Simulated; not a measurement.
# Formation energy of K_i in KCl

A K interstitial, placed in a void with 8 neighbours (K_i) in KCl (Fm3̄m), in a supercell of 54 atoms, by PBEsol. Zero on the horizontal axis is the valence edge.

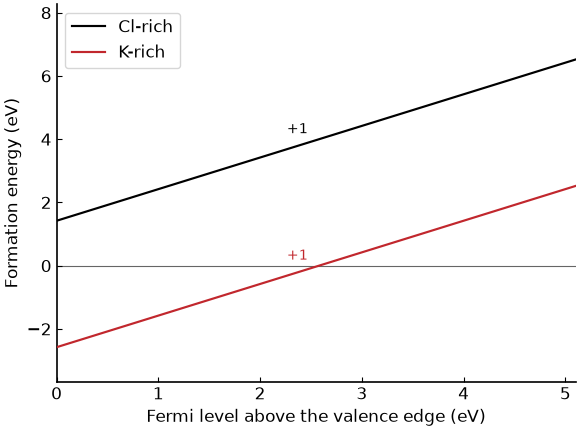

Of the charge states that were run, from +1 to −1, +1 is the lowest for every Fermi level in the gap, so no transition level lies there. Going from Cl-rich to K-rich conditions lowers all formation energies by 4.00 eV and leaves the transition levels where they are. Under K-rich conditions the energy falls below zero for some positions of the Fermi level, where the crystal would take up the defect by itself. Compounds other than the host aren't considered in these limits. Charge states from +1 to −1 were run. In charge state −1 carriers would sit in a band of the host, so it is left out. Only this site was run; in some charge states another one may be lower. The corrections for finite cell size reach 0.52 eV. The gap of 5.10 eV is that of PBEsol, which is as a rule too small; with a hybrid functional levels can move by an eV or more too.

Unless a measurement is named, the values are calculated.

Measured cost of this study's runs, whether or not they are used above, all on 4 threads of Arm Neoverse V2, shared host:

| run | level | formula | atoms | charge | k-mesh | cutoff | runs | wall time |
| --- | --- | --- | --- | --- | --- | --- | --- | --- |
| relaxation of atoms | PBEsol | K28Cl27 | 55 | -1 | 1×1×1 | 420 eV | 1 | 71 s |
| relaxation of atoms | PBEsol, spin-polarised | K28Cl27 | 55 | 0 | 1×1×1 | 420 eV | 1 | 2.5 min |
| relaxation of atoms | PBEsol | K28Cl27 | 55 | +1 | 1×1×1 | 420 eV | 1 | 69 s |
| SCF and bands | PBEsol | KCl | 2 | 0 | 3×3×3 | 420 eV | 1 | 0.57 s |
| SCF, from a saved state | PBEsol | K28Cl27 | 55 | -1 | 2×2×2 | 420 eV | 1 | 2 min |
| SCF, from a saved state | PBEsol, spin-polarised | K28Cl27 | 55 | 0 | 2×2×2 | 420 eV | 2 | 3.6 to 3.9 min each |
| SCF and fields at the nuclei, from a saved state | PBEsol, spin-polarised | K28Cl27 | 55 | 0 | 2×2×2 | 420 eV | 1 | 3.9 min |
| SCF, from a saved state | PBEsol | K28Cl27 | 55 | +1 | 2×2×2 | 420 eV | 1 | 1.8 min |
| SCF and bands | PBEsol | KCl | 2 | 0 | 6×6×6 | 420 eV | 1 | 0.72 s |
| place-levels (post-processing) | PBEsol | K28Cl27 | 55 | 0 | – | – | 1 | 0.25 s |

Each time is that of one step. Some steps read the files of earlier runs, which need not all be listed here.
